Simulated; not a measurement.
# Neighbours in SrLiH₃, shell by shell

SrLiH₃ in the cubic space group Pm3̄m, with a = 4.592 Å. Cell and atoms were relaxed with PBEsol.

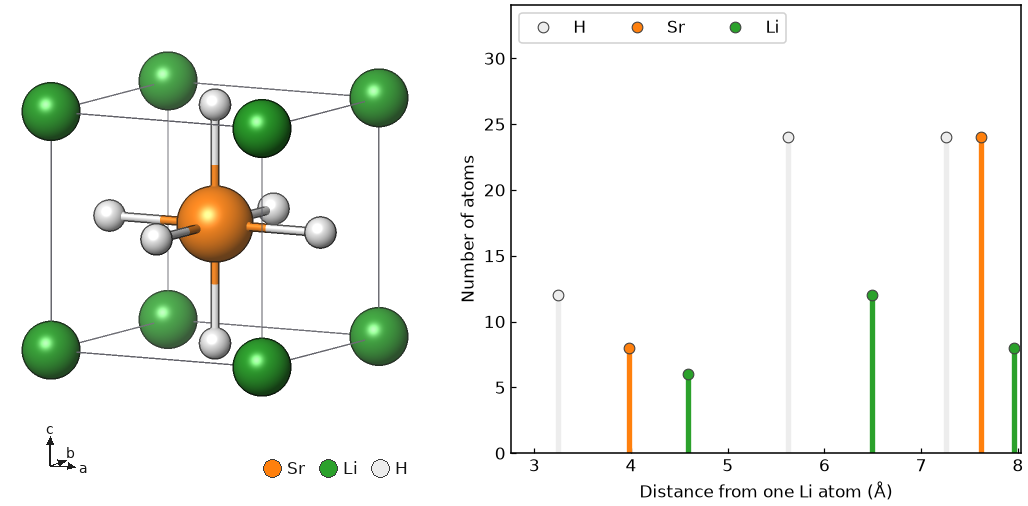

Counting outward from one Li, the atoms come in shells: 12 H at 3.25 Å, 8 Sr at 3.98 Å, 6 Li at 4.59 Å and 24 H at 5.62 Å. These are the distances at which a pair distribution function of the crystal peaks. The nearest other Li atoms lie 4.59 Å away, 1.41 times as far as the first shell.

| distance (Å) | element | atoms |
| --- | --- | --- |
| 3.247 | H | 12 |
| 3.977 | Sr | 8 |
| 4.592 | Li | 6 |
| 5.625 | H | 24 |
| 6.495 | Li | 12 |
| 7.261 | H | 24 |
| 7.616 | Sr | 24 |
| 7.954 | Li | 8 |

The run says nothing on whether this crystal structure is the stable one.

Cost of the run (cell relaxation, PBEsol, SrLiH3, 5 atoms, k-mesh 6×6×6, cutoff 420 eV): 3.5 s of wall time on 4 threads of AMD EPYC 9R45 (Zen 5), shared host.
